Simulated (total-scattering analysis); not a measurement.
# Isotope substitution in liquid ZnO

Liquid ZnO at 3220 K, in a periodic box of 432 atoms; classical molecular dynamics, Morse and Coulomb pair potential with partial charges (Pedone, Malavasi, Menziani, Cormack and Segre, J. Phys. Chem. B 110, 11780 (2006)). The density is 4.12 g/cm³. All curves are averages over 5.2 ps. F(Q) was worked out twice from the same atoms, with all Zn as ⁶⁷Zn and as ⁶⁴Zn.

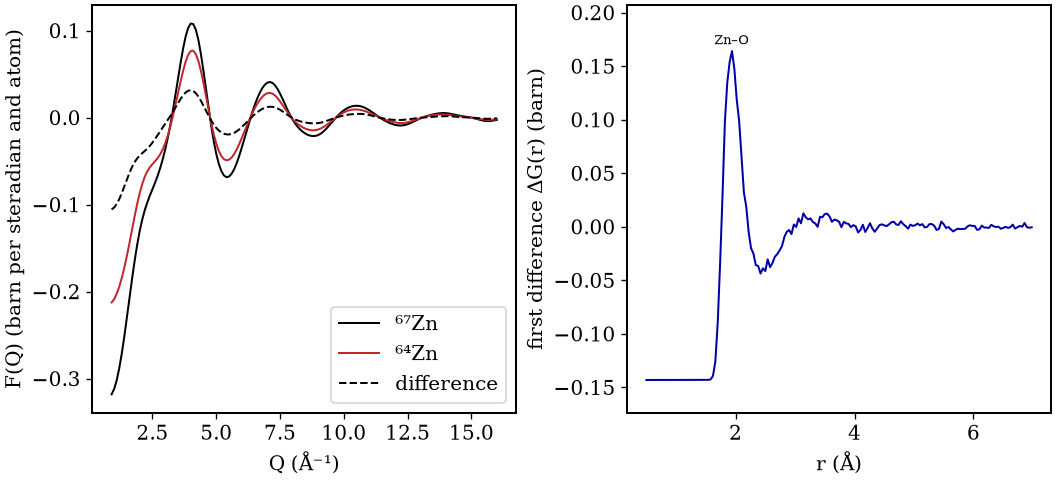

⁶⁷Zn scatters neutrons with a length of 7.58 fm, ⁶⁴Zn with 5.23 fm. All other atoms scatter as before, so in the difference of the two F(Q) every pair without Zn cancels. What is left weighs Zn–Zn with 52 % and Zn–O with 48 %. The right panel shows the same difference by distance, taken straight from the pair functions: a peak at 1.94 Å for Zn–O.

Unless a measurement is named, the values are calculated.

Measured cost: 2.1 min on 1 thread of Arm Neoverse V1, shared host (LAMMPS, dynamics of 58264 steps in all, ZnO, 432 atoms).
